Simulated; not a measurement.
## How Au (Gold, Fm-3m) expands on warming

Wanted: α(T), C_P(T) and B(T) of Au (Gold) in the quasi-harmonic approximation.

Measurements to reproduce:
- volume expansion coefficient 42.8 1e-6/K near room temperature (given in “The thermal expansion of gold: point defect concentrations and pre-melting in a face-centred cubic metal”, 2018, pmc:5884389)

Main program and level: unnamed code; DFT LDA, scalar-relativistic, plane waves, PAW, in the first sound run; inputs show where later runs differ.

The database entry behind the starting cell differs from later determinations by our own check (0.1 to 0.3 % short, probably kX units), so it need not match the best structure at ambient conditions.

## Step 1: The starting structure

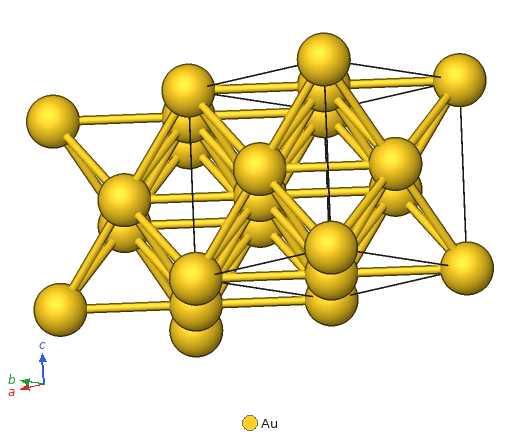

The cell as given, from a free direction (gold yellow). 2×1×1 cells are drawn. This picture shows the conventional cell, with its axes. Some periodic images of atoms are drawn too.

Coordinates:

```cif
data_structure
_symmetry_space_group_name_H-M 'P 1'
_symmetry_Int_Tables_number 1
_cell_length_a 2.8779
_cell_length_b 2.8779
_cell_length_c 2.8779
_cell_angle_alpha 60.000
_cell_angle_beta 60.000
_cell_angle_gamma 60.000
_cell_volume 16.85
loop_
_atom_site_label
_atom_site_type_symbol
_atom_site_fract_x
_atom_site_fract_y
_atom_site_fract_z
_atom_site_occupancy
Au1 Au 0.00000 0.00000 0.00000 1
```

## Step 2: A first coarse run

A cheap single point shows whether the cell is a metal or an insulator and how far it is from rest; that sets the k-mesh and the occupations of what follows.

input.yaml

```yaml
crystal:
  lattice:
    - [0.0, 2.035, 2.035]
    - [2.035, 0.0, 2.035]
    - [2.035, 2.035, 0.0]
  atoms:
    - { symbol: Au, position: [0.0, 0.0, 0.0] }
kpoints:
  mp_grid: { grid: [8, 8, 8] }
hamiltonian:
  xc: lda
scf:
  occupations: { method: gaussian, width: 0.1 }
  lower_state_search: "off"
output:
  forces: true
  stress: true
  eigenvalues: true
```

The run is started by

```bash
$ dft run input.yaml --threads 8 --pin off --max-ram 16384MiB --backend cpu --events-out ev --progress --plain --runs-dir out
```

Numbers of over 12 decimals in the logs are rounded to 6 here.

The program printed:

```text
Engine: dft, aarch64-unknown-linux-gnu
Pseudopotentials: kind: paw
Pseudopotential: Au, paw, valence charge 19, recommended cutoff 420 eV (normal), Au.paw
Functional definition: SPW92
  exchange = slater_x
  correlation = pw_c
Crystal: 1 atoms, lattice volume = 16.855 Å³
Basis set: ecut = 420 eV, 331 PW (Γ)
Bands: 14, of which v1, the nominal top of the filled ones, is band 10 counted from 1 (9 counted from 0)
Symmetry: 48 space group operations
Space group: Fm-3m (ITA 225), of the structure as read, at distance tolerance 2.6e-5 Å
k-points: 29 of 512
Non-local potential: Au, projectors of the file, l = 0: 3, l = 1: 2, l = 2: 2, l = 3: 1
PAW form: soft (Blöchl's): semilocal exchange-correlation on the pseudo side does not see the compensation charge
PAW frozen core: Au, regenerated for the run's functional, and the local potential with it (the file was generated under x = pbe(κ = 0.804, μ = 0.219515), c = pbe(β = 0.066725))
PAW one-centre angular grid: Au, 590 points (default); XC on 64 Gauss nodes
Initial density: superposition of atomic densities (neutral atoms: chi_scale 0, normalization atom), corrected by the library's trained network
Initial wavefunctions: pseudopotential atomic-orbital guess
Functional: x = slater, c = lda
SCF iter   1: F=—  HF=-12864.913806 eV  |F-HF|=—  |Δ(HF+E_count)|=         —  Δρ=7.64e-3  dr2=5.41e-3  ethr=1.77e-3  ⟨swp⟩=4.7  Hψ=2045  notcnv=0
preconditioner: auto → none  [insulator: Δε(μ)=0.247 eV  Ē_g=16.094 eV  σ=0.100 eV  W_gap=0.84  n_scr=8 (ndim 8)  ℏωp=30.0 eV  f_vac=0.000  D(μ)=0.64/eV (n_scr^D=0)  ε∞_Penn≈4.5]
SCF iter   2: F=—  HF=-12864.912309 eV  |F-HF|=—  |Δ(HF+E_count)|=   1.50e-3  Δρ=3.03e-3  dr2=4.47e-4  ethr=2.85e-5  ⟨swp⟩=2.3  Hψ=749  notcnv=0
SCF iter   3: F=—  HF=-12864.912173 eV  |F-HF|=—  |Δ(HF+E_count)|=   1.37e-4  Δρ=1.51e-3  dr2=7.39e-5  ethr=2.35e-6  ⟨swp⟩=2.7  Hψ=641  notcnv=0
SCF iter   4: F=—  HF=-12864.912159 eV  |F-HF|=—  |Δ(HF+E_count)|=   1.33e-5  Δρ=3.48e-4  dr2=3.87e-6  ethr=3.89e-7  ⟨swp⟩=1.3  Hψ=406  notcnv=0
iter 5 did not close the SCF: its close was put off for the readings that it lacked (scf_convergence_deferred on its scf_iter line)
SCF iter   5: F=-12864.912159 eV  HF=-12864.912159 eV  |F-HF|=9.71e-9  |Δ(HF+E_count)|=   6.11e-7  Δρ=3.53e-5  dr2=4.24e-8  ethr=2.03e-8  ⟨swp⟩=1.7  Hψ=415  notcnv=0
SCF iter   6: F=-12864.912159 eV  HF=-12864.912159 eV  |F-HF|=3.64e-12  |Δ(HF+E_count)|=   3.24e-9  Δρ=1.86e-6  dr2=1.20e-10  ethr=2.23e-10  ⟨swp⟩=3.5  Hψ=1353  notcnv=0
SCF 1 converged in 6 iterations: F = -12864.912159 eV  dr2 = 1.20e-10
  greatest PAW one-centre occupation: 1.003 electrons in one spin orbital (limit 2), on the Au atom at site 0 (counted from 0), in its partial waves of l = 0
SCF converged after 6 iterations
Free energy (F): -12864.912159 eV
Harris-Foulkes:  -12864.912159 eV  (|F-HF|=3.64e-12)
Internal energy: -12864.908973 eV  (E = F + TS)
E sigma→0 (E₀):  -12864.910566 eV
Entropy (-TS):   -0.003186 eV (-3.186 meV/atom)
Fermi energy:    20.510862 eV
--- Per-component energies (eV) ---
  E_band       = -209.229197
  E_kinetic    = 605.323133
  E_local      = -1694.170022  (includes V_loc(G=0)·N_el)
  E_nonlocal   = 81.399882
  E_hartree    = 720.258709
  E_xc         = -226.849007
  E_vxc        = -275.193172  (∫ρ·V_xc dr)
  E_paw        = -9423.464515  (= ΣΔE_a)
  E_vpaw       = -367.108024  (= ΣTr[D̂ρ^β])
  E_aug_tail   = 0.001361  (compensation charges beyond the density's cutoff)
  E_ewald      = -2927.931232
  E_core_change = 0.522718  (= ΣΔE_core)
  E_smearing   = -0.003186  (= −TS)
  E_closure    = 0.000000  (closes the sum)
  Σ components = -12864.912159   (vs F -12864.912159, Δ=0.00e0)
--- Forces (eV/Å), atoms counted from 1 ---
  atom   1  Au     0.00000000    -0.00000000     0.00000000
  max |Σ_I F_I| component: 8.22e-32 eV/Å
--- Stress (GPa, compression-positive) ---
       -2.051511      -0.000000       0.000000
        0.000000      -2.051511       0.000000
        0.000000       0.000000      -2.051511
  P = ⅓ Tr σ = -2.0515 GPa (-20.515 kbar)
--- Band table (eV; the first three rows and the last of 29) ---
  k-point 0: bands = [... 6 lower, 15.8226, 15.8226, 17.3955, 17.3955, 35.0224, 39.0219, 39.0219, 39.0219]
  k-point 1: bands = [... 6 lower, 15.9915, 15.9915, 17.3344, 17.3344, 35.5096, 36.5010, 39.6547, 39.6547]
  k-point 2: bands = [... 6 lower, 16.1119, 16.1119, 17.5609, 17.5609, 31.7645, 36.1223, 40.5326, 40.5326]
  k-point 28: bands = [... 6 lower, 15.3357, 17.2252, 18.9618, 25.2328, 26.8587, 26.8587, 30.0722, 43.1517]
```

Run time: 0.87 s. Hardware: 8 threads of Arm Neoverse V1, shared host; peak memory 0.25 GiB; 1.4 s of CPU time.

Numbers from this step:

```
pressure          : -2.052 GPa
volume per atom   : 16.85 Å³/atom
gap on the k-mesh : 0 eV
```

The start is under -2.1 GPa at this level and looks like a metal on this mesh.

## Step 3: Relaxation

Phonons are second derivatives about a minimum, so cell and atoms are relaxed first, inside the symmetry of the start.

input.yaml, the sections that differ from step 2:

```yaml
kpoints:
  mp_grid: { grid: [18, 18, 18] }
relax:
  adjacent_minimum: "off"
  f_tol: 0.005
  max_steps: 80
  cell: { stress_tol: 0.05 }
# crystal, hamiltonian, scf, output: as in step 2
```

The program printed:

```text
[...]
Crystal: 1 atoms, lattice volume = 16.855 Å³
Basis set: ecut = 420 eV, 331 PW (Γ)
Bands: 14, of which v1, the nominal top of the filled ones, is band 10 counted from 1 (9 counted from 0)
Symmetry: 48 space group operations
[...]
k-points: 195 of 5832
[...]
SCF iter   1: F=—  HF=-12864.954484 eV  |F-HF|=—  |Δ(HF+E_count)|=         —  Δρ=7.92e-3  dr2=6.47e-3  ethr=1.77e-3  ⟨swp⟩=4.6  Hψ=13725  notcnv=0
[...]
SCF iter   6: F=-12864.952459 eV  HF=-12864.952459 eV  |F-HF|=1.46e-11  |Δ(HF+E_count)|=  1.75e-10  Δρ=3.77e-7  dr2=1.57e-11  ethr=4.24e-12  ⟨swp⟩=2.3  Hψ=8870  notcnv=0
SCF 1 converged in 6 iterations: F = -12864.952459 eV  dr2 = 1.57e-11
[...]
relax step   1: F+E_penalty+E_count = -12864.95245884 eV  Δ(F+E_penalty+E_count) = +0.000e0 eV  max|allowed force component| = 0.000e0 eV/Å  Δτ_max = 0.0000 Å  P = -2.965 GPa  Ω = 16.855 Å³  (6 SCF iters, dr2 threshold 1.00e-7 eV, accepted)
Crystal: 1 atoms, lattice volume = 16.078 Å³
[...]
iter 1 solved again at ethr=9.32e-6 eV; its pass at ethr=3.10e-3 eV (dr2=1.77e-3 eV) is discarded
[...]
SCF iter   6: F=-12864.945061 eV  HF=-12864.945061 eV  |F-HF|=3.64e-10  |Δ(HF+E_count)|=   2.40e-8  Δρ=4.32e-6  dr2=1.09e-9  ethr=5.26e-10  ⟨swp⟩=3.6  Hψ=7376  notcnv=0
SCF 2 converged in 6 iterations: F = -12864.945061 eV  dr2 = 1.09e-9
relax step   2: F+E_penalty+E_count = -12864.94506136 eV  Δ(F+E_penalty+E_count) = +7.397e-3 eV  max|allowed force component| = 0.000e0 eV/Å  Δτ_max = 0.0000 Å  P = +6.608 GPa  Ω = 16.078 Å³  energy of the carried Pulay correction = +2.087e-4 eV  (6 SCF iters, dr2 threshold 1.00e-7 eV, rejected (line search))
Crystal: 1 atoms, lattice volume = 16.606 Å³
[...]
SCF iter   7: F=-12864.955032 eV  HF=-12864.955032 eV  |F-HF|=1.82e-12  |Δ(HF+E_count)|=  6.91e-11  Δρ=1.34e-7  dr2=1.11e-12  ethr=1.00e-12  ⟨swp⟩=3.7  Hψ=11786  notcnv=0
SCF 3 converged in 7 iterations: F = -12864.955032 eV  dr2 = 1.11e-12
relax step   3: F+E_penalty+E_count = -12864.95503218 eV  Δ(F+E_penalty+E_count) = -2.573e-3 eV  max|allowed force component| = 0.000e0 eV/Å  Δτ_max = 0.0000 Å  P = -0.226 GPa  Ω = 16.606 Å³  energy of the carried Pulay correction = +6.571e-5 eV  (7 SCF iters, accepted)
[...]
relax step   4: F+E_penalty+E_count = -12864.95505117 eV  Δ(F+E_penalty+E_count) = -1.900e-5 eV  max|allowed force component| = 0.000e0 eV/Å  Δτ_max = 0.0000 Å  P = +0.008 GPa  Ω = 16.586 Å³  energy of the carried Pulay correction = +7.108e-5 eV  (2 SCF iters, dr2 threshold 1.00e-7 eV, accepted)
[...]
SCF iter   5: F=-12864.954978 eV  HF=-12864.954978 eV  |F-HF|=1.82e-12  |Δ(HF+E_count)|=  3.27e-11  Δρ=2.75e-8  dr2=2.72e-14  ethr=1.00e-12  ⟨swp⟩=5.0  Hψ=10106  notcnv=0
SCF 5 converged in 5 iterations: F = -12864.954978 eV  dr2 = 2.72e-14
relax step   5: F+E_penalty+E_count = -12864.95497848 eV  Δ(F+E_penalty+E_count) = +7.270e-5 eV  max|allowed force component| = 0.000e0 eV/Å  Δτ_max = 0.0000 Å  P = +0.011 GPa  Ω = 16.586 Å³  stress off target by 1.14e-2 GPa  SCF on the basis re-selected at this cell (its energy is not comparable with the rows above)  (5 SCF iters)
basis re-selected at this cell: Δ(F+E_penalty+E_count) = +7.270e-5 eV, ΔP = +0.003 GPa vs the last step (what re-selecting the basis moved, of the pressure what is left beyond the Pulay correction that the steps carried, after the strain that the cell walked since its last selection, with what the two solves' SCF thresholds leave and, on support functions, any second-order correction that the steps lacked; it is no measure of the basis error at this ecutwfc). This SCF's stress stands 1.14e-2 GPa from its target on what of the cell is left free (relax.cell.stress_tol is 5.00e-2 GPa) and its largest allowed force component is 0.00e0 eV/Å (relax.f_tol is 5.00e-3 eV/Å): [rest of the remark cut]
SCF converged after 5 iterations
Free energy (F): -12864.954978 eV
[...]
Internal energy: -12864.953504 eV  (E = F + TS)
E sigma→0 (E₀):  -12864.954241 eV
Entropy (-TS):   -0.001474 eV (-1.474 meV/atom)
Fermi energy:    20.997133 eV
[...]
--- Stress (GPa, compression-positive) ---
        0.011381      -0.000000       0.000000
       -0.000000       0.011381       0.000000
       -0.000000       0.000000       0.011381
  P = ⅓ Tr σ = 0.0114 GPa (0.114 kbar)
--- Band table (eV; the first three rows and the last of 195) ---
  k-point 0: bands = [... 6 lower, 16.1812, 16.1812, 17.7974, 17.7974, 35.4527, 39.5420, 39.5420, 39.5420]
  k-point 1: bands = [... 6 lower, 16.2207, 16.2207, 17.7788, 17.7788, 35.5904, 38.8486, 39.6797, 39.6797]
  k-point 2: bands = [... 6 lower, 16.3237, 16.3237, 17.7408, 17.7408, 35.9209, 37.3884, 40.0715, 40.0715]
  k-point 194: bands = [... 6 lower, 16.0588, 17.6795, 19.4084, 25.8018, 26.6642, 28.0425, 30.6371, 43.1400]
--- Relaxed structure (4 steps of the walk, 3 accepted, 1 SCFs on fresh bases) ---
  F+E_penalty+E_count = -12864.95497848 eV   max|allowed force component| = 0.000e0 eV/Å   (the final SCF, on the basis selected at the relaxed cell)
  cell:  # Å, volume = 16.5864 Å³
    - [0, 2.024139, 2.024139]
    - [2.024139, 0, 2.024139]
    - [2.024139, 2.024139, 0]
  atoms:
    - { symbol: Au, position: [0.0, 0.0, 0.0] }
```

Run time: 2.4 s. Hardware: 8 threads; peak memory 0.34 GiB; 14 s of CPU time.

Step by step:

| step | energy less that of the first step (eV) | largest force component (eV/Å) | pressure (GPa) | volume (Å³) |
| --- | --- | --- | --- | --- |
| 1 | 0.0000 | 0.0000 | -2.96 | 16.85 |
| 2 | 0.0074 | 0.0000 | 6.61 | 16.08 |
| 3 | -0.0026 | 0.0000 | -0.23 | 16.61 |
| 4 | -0.0026 | 0.0000 | 0.01 | 16.59 |
| 5* | -0.0025 | 0.0000 | 0.01 | 16.59 |

Relaxation steps marked * repeat the geometry before them on a plane-wave basis chosen anew for their cell, so energy and pressure can jump there. Relaxation step 2 was tried and not accepted.

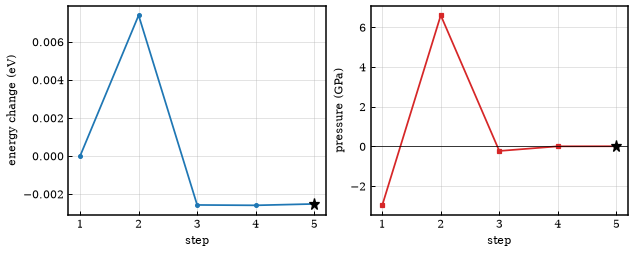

Energy and pressure along the relaxation. Stars mark steps on a basis chosen anew.

| conventional cell, symmetrised | before | after | change |
| --- | --- | --- | --- |
| a (Å) | 4.070 | 4.048 | -0.5 % |
| b (Å) | 4.070 | 4.048 | -0.5 % |
| c (Å) | 4.070 | 4.048 | -0.5 % |
| volume (Å³/atom) | 16.85 | 16.59 | -1.6 % |

Final coordinates:

```xyz
1
Lattice="0.0000 2.0241 2.0241 2.0241 0.0000 2.0241 2.0241 2.0241 0.0000" Properties=species:S:1:pos:R:3 pbc="T T T"
Au    0.0000    0.0000    0.0000
```

This step gave:

```
pressure        : 0.01138 GPa
volume per atom : 16.59 Å³/atom
```

The relaxation ends with a pressure of 0.01 GPa.

## Step 4: Relaxing to small residual forces and stress

The relaxation is repeated with tighter thresholds on force and stress, since phonons are sensitive to what is left; a change of mesh or smearing in the input moves the cell too.

input.yaml

```yaml
crystal:
  lattice:
    - [0.0, 2.024139143, 2.024139143]
    - [2.024139143, 0.0, 2.024139143]
    - [2.024139143, 2.024139143, 0.0]
  atoms:
    - { symbol: Au, position: [0.0, 0.0, 0.0] }
kpoints:
  mp_grid: { grid: [20, 20, 20] }
hamiltonian:
  xc: lda
scf:
  occupations: { method: methfessel_paxton, width: 0.2 }
  lower_state_search: "off"
output:
  forces: true
  stress: true
  eigenvalues: true
relax:
  adjacent_minimum: "off"
  f_tol: 0.001
  max_steps: 60
  cell: { stress_tol: 0.01 }
```

The program printed:

```text
[...]
Crystal: 1 atoms, lattice volume = 16.586 Å³
Basis set: ecut = 420 eV, 331 PW (Γ)
Bands: 14, of which v1, the nominal top of the filled ones, is band 10 counted from 1 (9 counted from 0)
Symmetry: 48 space group operations
[...]
k-points: 256 of 8000
[...]
k-point 2: bands = [... 6 lower, 16.3025, 16.3025, 17.7506, 17.7506, 35.8568, 37.7057, 39.9797, 39.9797]
  k-point 255: bands = [... 6 lower, 15.6810, 17.6206, 19.4117, 25.7792, 27.3717, 27.3717, 30.6330, 43.7371]
--- Relaxed structure (3 steps of the walk, 2 accepted, 1 SCFs on fresh bases) ---
[...]
cell:  # Å, volume = 16.5842 Å³
    - [0, 2.024052, 2.024052]
    - [2.024052, 0, 2.024052]
    - [2.024052, 2.024052, 0]
  atoms:
    - { symbol: Au, position: [0.0, 0.0, 0.0] }
[key lines of the parts left out:]
SCF converged after 3 iterations
Free energy (F): -12864.954275 eV
Fermi energy:    20.991090 eV
P = ⅓ Tr σ = -0.0001 GPa (-0.001 kbar)
```

The job ended after 2.3 s (8 threads; peak memory 0.35 GiB; 14 s of CPU time).

Little changed from the start: no atom moved by 0.005 Å and no cell edge by 0.1 %.

This step gave:

```yaml
pressure: -1.29e-4 GPa
volume_per_atom: 16.58 Å³/atom
```

The residual pressure is -1.3e-4 GPa, small enough for phonons.

(Part 1 of 4 ends here.)

[Logs are printed without paths, hosts, clocks, repeated set-up lines and the standing remarks that a program may print on its own settings, such as how far it seeks lower states.]

[Hosts, paths, dates, database ids (printed as entryN), source tags and the programs' standing remarks are cut or masked in the printed files.]

[A step with changed settings may run another functional than the one named; its input shows which.]
